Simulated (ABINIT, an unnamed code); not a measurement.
# How the form of the self-energy moves the gap of Sr2MgWO6 (Fm-3m)

Wanted: the gap of Sr2MgWO6 (Fm-3m) under several approximations, with cost.

Main program and level: ABINIT 10.8.3; LDA and many-body steps on it, plane waves.

### Step 1. Starting point

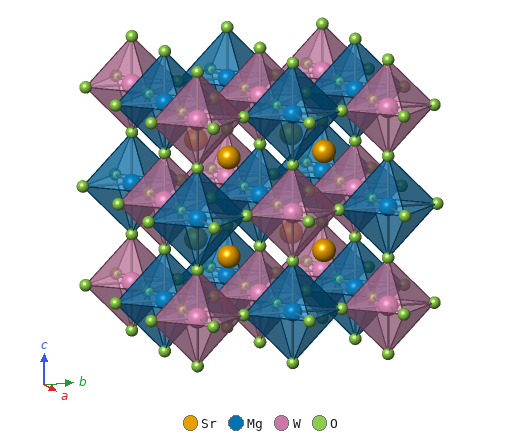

Start, viewed slightly off an axis; strontium orange, magnesium blue, tungsten pink, oxygen green. This picture shows the conventional cell, with its axes. Some periodic images of atoms are drawn too.

Coordinates:

```cif
data_structure
_symmetry_space_group_name_H-M 'P 1'
_symmetry_Int_Tables_number 1
_cell_length_a 5.6776
_cell_length_b 5.6776
_cell_length_c 5.6776
_cell_angle_alpha 60.000
_cell_angle_beta 60.000
_cell_angle_gamma 60.000
_cell_volume 129.41
loop_
_atom_site_label
_atom_site_type_symbol
_atom_site_fract_x
_atom_site_fract_y
_atom_site_fract_z
_atom_site_occupancy
Sr1 Sr 0.25000 0.25000 0.25000 1
Sr2 Sr 0.75000 0.75000 0.75000 1
Mg3 Mg 0.50000 0.50000 0.50000 1
W4 W 0.00000 0.00000 0.00000 1
O5 O 0.75732 0.24268 0.75732 1
O6 O 0.24268 0.24268 0.75732 1
O7 O 0.75732 0.75732 0.24268 1
O8 O 0.75732 0.24268 0.24268 1
O9 O 0.24268 0.75732 0.24268 1
O10 O 0.24268 0.75732 0.75732 1
```

The cell and positions are those that the Materials Project relaxed with its own functionals (PBE, PBE+U or r2SCAN), kept fixed. Spin-orbit coupling is left out unless a step names it.

### Step 2. Empty states on the mesh, 2×2×2 mesh, 274 bands

This step: ABINIT 10.8.3; DFT, LDA, plane waves, norm-conserving pseudopotentials.

The sums over transitions need many empty states on a uniform mesh; this step solves for them.

The input, run.abi:

```
acell 3*1.0 Angstrom
rprim 
  0.000000000000 4.014636000000 4.014636000000
  4.014636000000 0.000000000000 4.014636000000
  4.014636000000 4.014636000000 0.000000000000
ntypat 4
znucl 38 12 74 8
natom 10
typat 1 1 2 3 4 4 4 4 4 4
xred 
  0.250000000000 0.250000000000 0.250000000000
  0.750000000000 0.750000000000 0.750000000000
  0.500000000000 0.500000000000 0.500000000000
  0.000000000000 -0.000000000000 0.000000000000
  0.757321000000 0.242679000000 0.757321000000
  0.242679000000 0.242679000000 0.757321000000
  0.757321000000 0.757321000000 0.242679000000
  0.757321000000 0.242679000000 0.242679000000
  0.242679000000 0.757321000000 0.242679000000
  0.242679000000 0.757321000000 0.757321000000
pp_dirpath "pseudos"
pseudos "Sr.upf, Mg.upf, W.upf, O.upf"
ecut 38
ngkpt 2 2 2
nshiftk 1
shiftk 0 0 0
kptopt 1
chksymbreak 0
iscf -2
irdden 1
istwfk *1
nband 274
nbdbuf 24
tolwfr 1e-09
nstep 60
prtvol 0
indata_prefix "in"
outdata_prefix "out"
tmpdata_prefix "tmp"
```

Launch:

```console
$ OMP_NUM_THREADS=1 mpirun -n 4 abinit run.abi > log
```

Numbers of over 12 decimals in the logs are rounded to 6 here.

The program printed:

```text
.Version 10.8.3 of ABINIT. v10.8.2 released Aug 2026.

 Symmetries : space group Fm -3 m (#225); Bravais cF (face-center cubic)
[... echo of the input left out ...]
== DATASET  1 ==================================================================
-   mpi_nproc: 4, omp_nthreads: 1 (-1 if OMP is not activated)
-    --> not optimal distribution: autoparal keyword recommended in input file <--

--- !DatasetInfo
iteration_state: {dtset: 1, }
dimensions: {natom: 10, nkpt: 3, mband: 274, nsppol: 1, nspinor: 1, nspden: 1, mpw: 9841, }
cutoff_energies: {ecut:  38.0, pawecutdg:  -1.0, }
[...]
2.93955    2.93955    2.95651    2.95654    2.95654    2.95656    2.96857    2.96858
   2.96861    2.98287    2.98291    2.98321    2.99663    2.99707    3.00920    3.02024
   3.02130    3.02724
 prteigrs : prtvol=0 or 1, do not print more k-points.

== END DATASET(S) ==============================================================
================================================================================

 -outvars: echo values of variables after computation  --------
            nband         274
             nkpt           3
          spgroup         225
 [... the other variables as echoed above ...]

 Calculation completed.
```

Elapsed: 4.6 min, on 4 MPI ranks of Arm Neoverse N1, shared host; peak memory 0.48 GiB; 18 min of CPU time.

This step gave:

```yaml
gap: 2.654 eV
k_of_the_valence_top: 0, 0, 0
k_of_the_conduction_bottom: 0.5, 0.5, 0
least_direct_gap: 2.731 eV
k_points_computed: 3
lowest_point_of_the_top_converged_band_above_the_valence_top: 71.2669 eV
```

On this mesh the gap is 2.654 eV.

The density comes from a self-consistent run that is not shown.

### Step 3. Screening, 2×2×2 mesh, 125 bands, screening to 114.3 eV

The RPA dielectric matrix is built and inverted for each q.

This step: RPA screening on LDA, plane waves, norm-conserving pseudopotentials.

run.abi: that of step 2 with these lines changed.

```diff
@@ -28,10 +28,11 @@
 chksymbreak 0
-iscf -2
-irdden 1
 istwfk *1
-nband 274
-nbdbuf 24
-tolwfr 1e-09
-nstep 60
-prtvol 0
+occopt 1
+irdwfk 1
+optdriver 3
+nband 125
+ecuteps 4.2
+inclvkb 2
+awtr 1
+symchi 1
 indata_prefix "in"
```

The program printed:

```text
.Version 10.8.3 of ABINIT. v10.8.2 released Aug 2026.

 Symmetries : space group Fm -3 m (#225); Bravais cF (face-center cubic)
[... echo of the input left out ...]
== DATASET  1 ==================================================================
-   mpi_nproc: 4, omp_nthreads: 1 (-1 if OMP is not activated)

--- !DatasetInfo
iteration_state: {dtset: 1, }
dimensions: {natom: 10, nkpt: 3, mband: 125, nsppol: 1, nspinor: 1, nspden: 1, mpw: 9841, }
cutoff_energies: {ecut:  38.0, pawecutdg:  -1.0, }
electrons: {nelect:   8.00000000E+01, charge:   0.00000000E+00, occopt:   1.00000000E+00, tsmear:   1.00000000E-02, }

 SCREENING: Calculation of the susceptibility and dielectric matrices

 Based on a program developped by R.W. Godby, V. Olevano, G. Onida, and L. Reining.
 Incorporated in ABINIT by V. Olevano, G.-M. Rignanese, and M. Torrent.
.Using double precision arithmetic ; gwpc =  8

[... cell and pseudopotentials left out ...]
--------------------------------------------------------------------------------

 ==== K-mesh for the wavefunctions ====
 Number of points in the irreducible wedge :     3
[... list of points left out ...]
 Together with 48 symmetry operations and time-reversal symmetry
 yields     8 points in the full Brillouin Zone.

 ==== Q-mesh for the screening function ====
 Number of points in the irreducible wedge :     3
[... list of points left out ...]
 Together with 48 symmetry operations and time-reversal symmetry
 yields     8 points in the full Brillouin Zone.

 setmesh: FFT mesh size selected  =    40x   40x   40
          total number of points  =        64000

 vcoul_init : cutoff-mode = AUXILIARY_FUNCTION
 q-points for optical limit:   1
     1)      0.000010    0.000020    0.000030

- screening: taking advantage of time-reversal symmetry
- Maximum band index for partially occupied states nbvw = 40
- Remaining bands to be divided among processors   nbcw = 85
- Number of bands treated by each node ~21

 Number of electrons calculated from density =   80.0000; Expected =   80.0000
 average of density, n =  0.091606
 r_s =    1.3761
 omega_plasma =   29.1956 [eV]

 calculating chi0 at frequencies [eV] :
  1    0.000000E+00    0.000000E+00
  2    0.000000E+00    2.919564E+01

--------------------------------------------------------------------------------
  q-point number  1        q = ( 0.000000, 0.000000, 0.000000) [r.l.u.]
--------------------------------------------------------------------------------
[... chi0 elements left out ...]
 For q-point:  0.000010 0.000020 0.000030
  dielectric constant =   5.1116
  dielectric constant without local fields =   6.2547

  Average fulfillment of the sum rule on Im[epsilon] for q-point    1 :     45.30  [%]
[... wings left out ...]
  q-point number  2        q = ( 0.500000, 0.000000, 0.000000) [r.l.u.]
--------------------------------------------------------------------------------
[... chi0 elements left out ...]
  Average fulfillment of the sum rule on Im[epsilon] for q-point    2 :     52.47  [%]

 [... 1 further q-points ...]
```

It took 80 s on 4 MPI ranks; peak memory 2 GiB.

This step gave:

```
ε∞ with local fields, on this mesh, along the program's q direction : 5.112
the same without local fields                                       : 6.255
plasma frequency                                                    : 29.20 eV
plane waves in the screening matrix                                 : 339
```

Local fields lower ε∞ by 18 %. On a Γ-centred mesh this coarse the value itself is usually too large, while a short band sum pulls it down.

### Step 4. G0W0, Godby-Needs plasmon pole

The self-energy is evaluated for the states that the input lists, and the levels follow from it, in one-shot runs by the linearised quasiparticle equation.

This step: G0W0 on LDA, plane waves, norm-conserving pseudopotentials.

run.abi: that of step 3 with these lines changed.

```diff
@@ -31,8 +31,17 @@
 irdwfk 1
-optdriver 3
+optdriver 4
 nband 125
+gwcalctyp 0
+ecutsigx 38
+symsigma 1
+nkptgw 2
+kptgw 
+  0.0000000000 0.0000000000 0.0000000000
+  0.5000000000 0.5000000000 0.0000000000
+bdgw 
+  38 43
+  38 43
 ecuteps 4.2
-inclvkb 2
-awtr 1
-symchi 1
+irdscr 1
+ppmodel 1
 indata_prefix "in"
```

The program printed:

```text
.Version 10.8.3 of ABINIT. v10.8.2 released Aug 2026.

 Symmetries : space group Fm -3 m (#225); Bravais cF (face-center cubic)
[... echo of the input left out ...]
== DATASET  1 ==================================================================
-   mpi_nproc: 4, omp_nthreads: 1 (-1 if OMP is not activated)

--- !DatasetInfo
iteration_state: {dtset: 1, }
dimensions: {natom: 10, nkpt: 3, mband: 125, nsppol: 1, nspinor: 1, nspden: 1, mpw: 9841, }
cutoff_energies: {ecut:  38.0, pawecutdg:  -1.0, }
electrons: {nelect:   8.00000000E+01, charge:   0.00000000E+00, occopt:   1.00000000E+00, tsmear:   1.00000000E-02, }

 SIGMA: Calculation of the GW corrections

 Based on a program developped by R.W. Godby, V. Olevano, G. Onida, and L. Reining.
 Incorporated in ABINIT by V. Olevano, G.-M. Rignanese, and M. Torrent.
.Using double precision arithmetic ; gwpc =  8

[... cell and pseudopotentials left out ...]
--------------------------------------------------------------------------------

 ==== K-mesh for the wavefunctions ====
 Number of points in the irreducible wedge :     3
[... list of points left out ...]
 Together with 48 symmetry operations and time-reversal symmetry
 yields     8 points in the full Brillouin Zone.

 ==== Q-mesh for screening function ====
 Number of points in the irreducible wedge :     3
[... list of points left out ...]
 Together with 48 symmetry operations and time-reversal symmetry
 yields     8 points in the full Brillouin Zone.

 vcoul_init : cutoff-mode = AUXILIARY_FUNCTION
 q-points for optical limit:   1
     1)      0.000010    0.000020    0.000030
 setmesh: FFT mesh size selected  =    60x   60x   60
          total number of points  =       216000

 Number of electrons calculated from density =   80.0000; Expected =   80.0000
 average of density, n =  0.091606
 r_s =    1.3761
 omega_plasma =   29.1956 [eV]

 === KS Band Gaps ===
  >>>> For spin  1
   Minimum direct gap =   2.7313 [eV], located at k-point      :   0.5000  0.5000  0.0000
   Fundamental gap    =   2.6540 [eV], Top of valence bands at :   0.0000  0.0000  0.0000
                                       Bottom of conduction at :   0.5000  0.5000  0.0000
 SIGMA fundamental parameters:
 PLASMON POLE MODEL  1
 number of plane-waves for SigmaX                 9841
 number of plane-waves for SigmaC and W            339
 number of plane-waves for wavefunctions          9841
 number of bands                                   125
 number of independent spin polarizations            1
 number of spinorial components                      1
 number of k-points in IBZ                           3
 number of q-points in IBZ                           3
 number of symmetry operations                      48
 number of k-points in BZ                            8
 number of q-points in BZ                            8
 number of frequencies for dSigma/dE                 9
 frequency step for dSigma/dE [eV]                0.25
 number of omega for Sigma on real axis              0
 max omega for Sigma on real axis  [eV]           0.00
 zcut for avoiding poles [eV]                     0.10

 EPSILON^-1 parameters (SCR file):
 dimension of the eps^-1 matrix on file            339
 dimension of the eps^-1 matrix used               339
 number of plane-waves for wavefunctions          9841
 number of bands                                   125
 number of q-points in IBZ                           3
 number of frequencies                               2
 number of real frequencies                          1
 number of imag frequencies                          1

 matrix elements of self-energy operator (all in [eV])

 Perturbative Calculation

--- !SelfEnergy_ee
iteration_state: {dtset: 1, }
kpoint     : [   0.000,    0.000,    0.000, ]
spin       : 1
KS_gap     :    2.764
QP_gap     :    4.791
Delta_QP_KS:    2.027
data: !SigmaeeData |
     Band     E0 <VxcDFT>   SigX SigC(E0)      Z dSigC/dE  Sig(E)    E-E0       E
       38   6.020 -19.791 -24.489   4.893   0.780  -0.281 -19.639   0.152   6.171
       39   6.020 -19.791 -24.489   4.893   0.780  -0.281 -19.639   0.152   6.171
       40   6.020 -19.791 -24.489   4.893   0.780  -0.281 -19.639   0.152   6.171
       41   8.783 -16.866 -11.368  -2.854   0.824  -0.214 -14.687   2.179  10.962
       42   8.783 -16.866 -11.368  -2.854   0.824  -0.214 -14.687   2.179  10.962
       43   8.783 -16.866 -11.368  -2.854   0.824  -0.214 -14.687   2.179  10.962

--- !SelfEnergy_ee
iteration_state: {dtset: 1, }
kpoint     : [   0.500,    0.500,    0.000, ]
spin       : 1
KS_gap     :    2.731
QP_gap     :    4.795
Delta_QP_KS:    2.064
data: !SigmaeeData |
     Band     E0 <VxcDFT>   SigX SigC(E0)      Z dSigC/dE  Sig(E)    E-E0       E
[...]
41   8.674 -16.558 -10.737  -3.145   0.827  -0.210 -14.346   2.212  10.885
       42   9.836 -18.958 -13.352  -2.703   0.816  -0.225 -16.588   2.370  12.205
       43   9.836 -18.958 -13.352  -2.703   0.816  -0.225 -16.588   2.370  12.205

== END DATASET(S) ==============================================================
================================================================================

 -outvars: echo values of variables after computation  --------
           etotal      0.0000000000E+00
            nband         125
             nkpt           3
          spgroup         225
 [... the other variables as echoed above ...]

 Calculation completed.
```

Run time: 23 s. Hardware: 4 MPI ranks; peak memory 1.4 GiB; 92 s of CPU time.

Numbers from this step:

| Property | Result |
| --- | --- |
| G0W0 gap on the points computed | 4.714 eV |
| starting gap on the mesh | 2.654 eV |
| k of the valence top | 0, 0, 0 |
| k of the conduction bottom | 0.5, 0.5, 0 |
| Z at the valence top | 0.78 |
| Z at the conduction bottom | 0.827 |
| least direct G0W0 gap on the computed points | 4.791 eV |

The gap on the mesh goes from 2.65 eV to 4.71 eV, a correction of +2.06 eV.

### Step 5. G0W0, von der Linden-Horsch plasmon pole

run.abi: that of step 4 with these lines changed.

```diff
@@ -45,3 +45,3 @@
 irdscr 1
-ppmodel 1
+ppmodel 3
 indata_prefix "in"
```

The program printed:

```text
.Version 10.8.3 of ABINIT. v10.8.2 released Aug 2026.

 Symmetries : space group Fm -3 m (#225); Bravais cF (face-center cubic)
[... echo of the input left out ...]
== DATASET  1 ==================================================================
-   mpi_nproc: 4, omp_nthreads: 1 (-1 if OMP is not activated)

--- !DatasetInfo
iteration_state: {dtset: 1, }
dimensions: {natom: 10, nkpt: 3, mband: 125, nsppol: 1, nspinor: 1, nspden: 1, mpw: 9841, }
cutoff_energies: {ecut:  38.0, pawecutdg:  -1.0, }
electrons: {nelect:   8.00000000E+01, charge:   0.00000000E+00, occopt:   1.00000000E+00, tsmear:   1.00000000E-02, }

 SIGMA: Calculation of the GW corrections

 Based on a program developped by R.W. Godby, V. Olevano, G. Onida, and L. Reining.
 Incorporated in ABINIT by V. Olevano, G.-M. Rignanese, and M. Torrent.
.Using double precision arithmetic ; gwpc =  8

[... cell and pseudopotentials left out ...]
--------------------------------------------------------------------------------

 ==== K-mesh for the wavefunctions ====
 Number of points in the irreducible wedge :     3
[... list of points left out ...]
 Together with 48 symmetry operations and time-reversal symmetry
 yields     8 points in the full Brillouin Zone.

 ==== Q-mesh for screening function ====
 Number of points in the irreducible wedge :     3
[... list of points left out ...]
 Together with 48 symmetry operations and time-reversal symmetry
 yields     8 points in the full Brillouin Zone.

 vcoul_init : cutoff-mode = AUXILIARY_FUNCTION
 q-points for optical limit:   1
     1)      0.000010    0.000020    0.000030
 setmesh: FFT mesh size selected  =    60x   60x   60
          total number of points  =       216000

 Number of electrons calculated from density =   80.0000; Expected =   80.0000
[...]
number of omega for Sigma on real axis              0
 max omega for Sigma on real axis  [eV]           0.00
 zcut for avoiding poles [eV]                     0.10

 EPSILON^-1 parameters (SCR file):
 dimension of the eps^-1 matrix on file            339
 dimension of the eps^-1 matrix used               339
 number of plane-waves for wavefunctions          9841
 number of bands                                   125
 number of q-points in IBZ                           3
 number of frequencies                               2
 number of real frequencies                          1
 number of imag frequencies                          1

 matrix elements of self-energy operator (all in [eV])

 Perturbative Calculation

--- !SelfEnergy_ee
iteration_state: {dtset: 1, }
kpoint     : [   0.000,    0.000,    0.000, ]
spin       : 1
KS_gap     :    2.764
QP_gap     :    4.919
Delta_QP_KS:    2.156
data: !SigmaeeData |
     Band     E0 <VxcDFT>   SigX SigC(E0)      Z dSigC/dE  Sig(E)    E-E0       E
       38   6.020 -19.791 -24.489   4.864   0.847  -0.181 -19.650   0.140   6.160
       39   6.020 -19.791 -24.489   4.864   0.847  -0.181 -19.650   0.140   6.160
       40   6.020 -19.791 -24.489   4.864   0.847  -0.181 -19.650   0.140   6.160
[...]
--- !SelfEnergy_ee
iteration_state: {dtset: 1, }
kpoint     : [   0.500,    0.500,    0.000, ]
spin       : 1
KS_gap     :    2.731
QP_gap     :    4.924
Delta_QP_KS:    2.193
data: !SigmaeeData |
     Band     E0 <VxcDFT>   SigX SigC(E0)      Z dSigC/dE  Sig(E)    E-E0       E
[...]
42   9.836 -18.958 -13.352  -2.626   0.868  -0.153 -16.373   2.585  12.421
       43   9.836 -18.958 -13.352  -2.626   0.868  -0.153 -16.373   2.585  12.421

== END DATASET(S) ==============================================================
================================================================================

 -outvars: echo values of variables after computation  --------
           etotal      0.0000000000E+00
            nband         125
             nkpt           3
          spgroup         225
 [... the other variables as echoed above ...]

 Calculation completed.
```

Elapsed: 15 s, on 4 MPI ranks; peak memory 1.4 GiB.

This step gave:

- G0W0 gap on the points computed: 4.834 eV
- starting gap on the mesh: 2.654 eV
- k of the valence top: 0, 0, 0
- k of the conduction bottom: 0.5, 0.5, 0
- Z at the valence top: 0.847
- Z at the conduction bottom: 0.881
- least direct G0W0 gap on the computed points: 4.919 eV

Against G0W0 in ABINIT (2×2×2 mesh, 125 bands, screening to 114.3 eV, Godby-Needs plasmon pole), the gap moves by +0.120 eV.

### Step 6. G0W0, Hybertsen-Louie plasmon pole

run.abi: that of step 5 with these lines changed.

```diff
@@ -45,3 +45,3 @@
 irdscr 1
-ppmodel 3
+ppmodel 2
 indata_prefix "in"
```

The program printed:

```text
.Version 10.8.3 of ABINIT. v10.8.2 released Aug 2026.

 Symmetries : space group Fm -3 m (#225); Bravais cF (face-center cubic)
[... echo of the input left out ...]
== DATASET  1 ==================================================================
-   mpi_nproc: 4, omp_nthreads: 1 (-1 if OMP is not activated)

--- !DatasetInfo
iteration_state: {dtset: 1, }
dimensions: {natom: 10, nkpt: 3, mband: 125, nsppol: 1, nspinor: 1, nspden: 1, mpw: 9841, }
cutoff_energies: {ecut:  38.0, pawecutdg:  -1.0, }
[...]
Band     E0 <VxcDFT>   SigX SigC(E0)      Z dSigC/dE  Sig(E)    E-E0       E
[...]
42   9.836 -18.958 -13.352  -2.601   0.870  -0.150 -16.344   2.614  12.449
       43   9.836 -18.958 -13.352  -2.601   0.870  -0.150 -16.344   2.614  12.449

== END DATASET(S) ==============================================================
================================================================================

 -outvars: echo values of variables after computation  --------
           etotal      0.0000000000E+00
            nband         125
             nkpt           3
          spgroup         225
 [... the other variables as echoed above ...]

 Calculation completed.
```

It took 22 s on 4 MPI ranks; peak memory 1.3 GiB.

Numbers from this step:

```
G0W0 gap on the points computed              : 5.244 eV
starting gap on the mesh                     : 2.654 eV
k of the valence top                         : 0, 0, 0
k of the conduction bottom                   : 0.5, 0.5, 0
least direct G0W0 gap on the computed points : 5.285 eV
```

Against G0W0 in ABINIT (2×2×2 mesh, 125 bands, screening to 114.3 eV, Godby-Needs plasmon pole), the gap moves by +0.530 eV.

(Continued in part 2 of 2.)

[Paths, hosts, dates, memory and timing lines, banners, echoed tables and standing remarks are left out of the program output.]

[Logs are printed without paths, hosts, clocks, repeated set-up lines and the standing remarks that a program may print on its own settings, such as how far it seeks lower states.]

[Runs of the session that timed out or met a known fault of the program may be left out.]

[Hosts, paths, dates, database ids (printed as entryN), source tags and the programs' standing remarks are cut or masked in the printed files.]

[G0W0 gaps are taken among the corrected bands and points alone; a level outside them can change the order at an edge.]

[Where the unnamed code stands beside ABINIT at settings called matched, ABINIT's density can come from a denser mesh and the files from another edition; pairs whose starting gaps differed by over 0.03 eV were left out, so agreement reads better than it is.]
